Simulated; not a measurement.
# Al₂Pt: phonon dispersion

Al₂Pt in the cubic space group Fm3̄m; a = 5.896 Å. The plot shows phonons computed with PBEsol from force constants that density-functional perturbation theory gave on 3 × 3 × 3 wavevectors (a plane-wave cutoff of 420 eV and 12 × 12 × 12 k-points), at the computed lattice constants. Acoustic and optical branches have colours of their own. The density of states beside it is slightly smoothed.

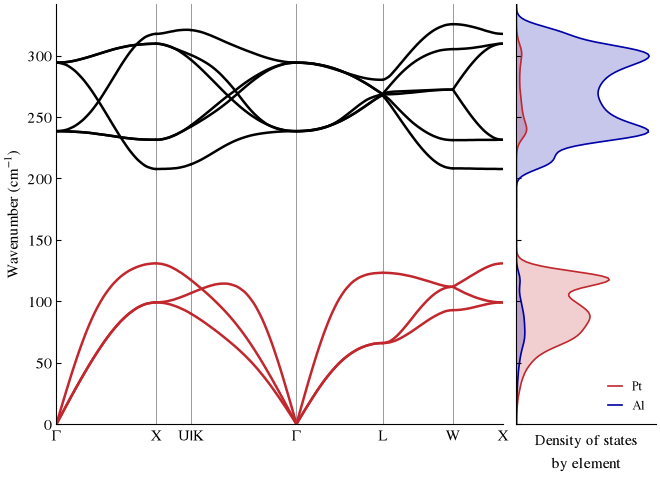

Nine branches are drawn, three for each of the three atoms of the primitive cell. A gap from 131 to 208 cm⁻¹ parts the acoustic from the optical branches. Pt has most of the kinetic energy under the gap (about 90 %), Al over it (about 95 %). The slopes of the acoustic branches next to Γ give speeds of sound towards X of 2.7 km/s for the two transverse waves and 4.8 km/s for the longitudinal one. Along Γ–X, for example, the two lowest branches coincide: they are the transverse acoustic pair, which reaches 99.1 cm⁻¹ at X. At 300 K the thermal energy kT corresponds to 209 cm⁻¹; the harmonic heat capacity then reaches 91 % of the classical 3R per mole of atoms. The zero-point energy comes to 39 meV per atom.

The run (DFPT phonons, PBEsol, Al2Pt, 3 atoms, k-mesh 12×12×12, cutoff 420 eV, q-mesh 3×3×3) took 4.5 min on 2 threads of Intel Xeon Platinum 8488C (Sapphire Rapids), shared host.
